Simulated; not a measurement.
# Single-point calculation, with input and output: CuN2H4

CuN2H4 (Cu(NH2)2), multiplicity 2, computed with UKS r2SCAN0-d3bj/def2-mTZVPP.

Some settings of this run were made unusual or wrong on purpose. The geometry comes from this level: r2SCAN-D4/def2-TZVP. Figures and captions count atoms from 1; the log counts them from 0 in places.

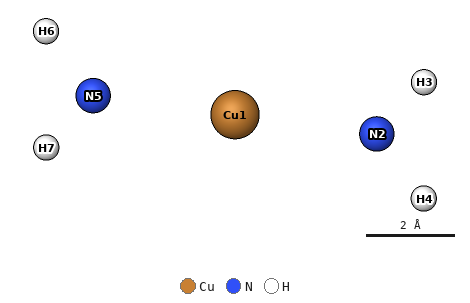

*The structure (ball-and-stick view, seen at a tilt; atoms are numbered from 1 in the order of the input).*

What the run reported

| quantity | value |
| --- | --- |
| outcome | converged |
| total energy | −47665.1996 eV |
| mean-field energy | −47665.1658 eV |
| dispersion energy | −0.0339 eV |
| ⟨S²⟩ | 4.135 |
| SCF solution under orbital rotations | stable |
| largest force (length of the vector) | 1.617 eV/Å |
| dipole moment | 0.00 D |
| hardware | 4 threads of Intel Xeon, 15 GiB of memory available, shared host |
| wall time | 11 s (CPU time 38 s) |
| peak memory | 0.42 GiB |

This input holds a deliberate fault: the coordinates are scaled as if typed in the wrong unit. The program still converged, but the numbers can't be taken as results for the intended system. The program warns: the dispersion correction has no parameters fitted for this combination and takes those fitted for R2SCAN0 with other terms. ⟨S²⟩ is 4.13 against 0.75 for a pure state: the solution is spin-contaminated.

The input
```yaml
crystal:
  periodic: [false, false, false]
  atoms:
    - {symbol: Cu, position_ang: [0.003267, 0.001232, 0.000008]}
    - {symbol: N, position_ang: [0.009049, -0.042621, 3.348742]}
    - {symbol: H, position_ang: [1.208256, 0.933814, 4.471394]}
    - {symbol: H, position_ang: [-1.188681, -1.047758, 4.447495]}
    - {symbol: N, position_ang: [-0.007651, 0.042691, -3.348740]}
    - {symbol: H, position_ang: [1.186168, 1.047364, -4.452029]}
    - {symbol: H, position_ang: [-1.210408, -0.934703, -4.466850]}
basis:
  gaussian: {orbitals: def2-mTZVPP}
magnetization: {spin_polarized: true, initial_magnetization: 1}
hamiltonian: {xc: {name: r2SCAN0}, dispersion: d3bj}
output: {forces: true}
```

Launch command:
```bash
dft run in.yaml --threads 4 --pin off --events-out ev --progress --plain --max-ram 3916MiB
```

Log
```
Warning: the engine holds no damping parameters fitted to this dispersion correction and functional, so the run takes those fitted to r2scan0 beside the three-body term, which d3bj leaves out (hamiltonian.dispersion, under Limitations)
Functional definition: r2SCAN0
  name "r2SCAN0"
  cite "Bursch, Neugebauer, Ehlert & Grimme, J. Chem. Phys. 156, 134105 (2022) doi:10.1063/5.0086040"
  cite "Furness, Kaplan, Ning, Perdew & Sun, J. Phys. Chem. Lett. 11, 8208 (2020) doi:10.1021/acs.jpclett.0c02405"
  cite "Furness, Kaplan, Ning, Perdew & Sun, J. Phys. Chem. Lett. 11, 9248 (2020) doi:10.1021/acs.jpclett.0c03077"
  parent r2scan
  parameter a = 0.25
  parameter k0 = 0.174
  parameter k1 = 0.065
  parameter a1 = 4.9479
  exchange = (1 - a)*r2scan_x(k0 = k0, k1 = k1, a1 = a1) + a*exact_x
  correlation = r2scan_c
983 factors; integrals over basis functions are off by at most 8.6e-4 eV
mean field evaluation 1: about -47642.3328 eV, gradient 6.9e1 eV
mean field evaluation 2: about -47556.5373 eV, gradient 1.4e2 eV
mean field evaluation 4: about -47623.9828 eV, gradient 6.4e1 eV
mean field evaluation 8: about -47644.1117 eV, gradient 3.9e1 eV
mean field evaluation 16: about -47663.3033 eV, gradient 3.4e0 eV
mean field evaluation 32: about -47655.9514 eV, gradient 1.7e1 eV
mean field evaluation 64: about -47655.9512 eV, gradient 1.7e1 eV
mean field evaluation 96: about -47657.4743 eV, gradient 1.7e1 eV
mean field evaluation 128: about -47660.2049 eV, gradient 2.1e0 eV
mean field evaluation 160: about -47659.0729 eV, gradient 5.0e1 eV
mean field evaluation 192: about -47665.1657 eV, gradient 1.6e-2 eV
mean field evaluation 224: about -47655.2592 eV, gradient 1.5e1 eV
mean field evaluation 256: about -47661.5159 eV, gradient 2.0e-1 eV
mean field -47665.16574224 eV, -1751.6625324174 hartree, gradient 2.1e-5 eV, S^2 4.134841; 8 other end points of the search recorded, 0 dependent functions left out
the calculation of the forces begins
reference -47665.16576060 eV, -1751.6625330924 hartree; 24, 23 occupied and 77, 78 virtual orbitals, 983 factors
Total energy: -47665.19961789 eV, -1751.6637773247 hartree
Atom 0 at     0.003267     0.001232     0.000008 Å, force    -0.000409    -0.000163    -0.000001 eV/Å
Atom 1 at     0.009049    -0.042621     3.348742 Å, force     0.000928    -0.019457     1.513357 eV/Å
Atom 2 at     1.208256     0.933814     4.471394 Å, force    -1.045922    -0.852793    -0.889810 eV/Å
Atom 3 at    -1.188681    -1.047758     4.447495 Å, force     1.044590     0.875453    -0.868849 eV/Å
Atom 4 at    -0.007651     0.042691    -3.348740 Å, force    -0.006086     0.018667    -1.513403 eV/Å
Atom 5 at     1.186168     1.047364    -4.452029 Å, force    -1.041683    -0.875222     0.872964 eV/Å
Atom 6 at    -1.210408    -0.934703    -4.466850 Å, force     1.048582     0.853515     0.885743 eV/Å
Dipole moment:    -0.000211    -0.000006    -0.000005 e Å
```
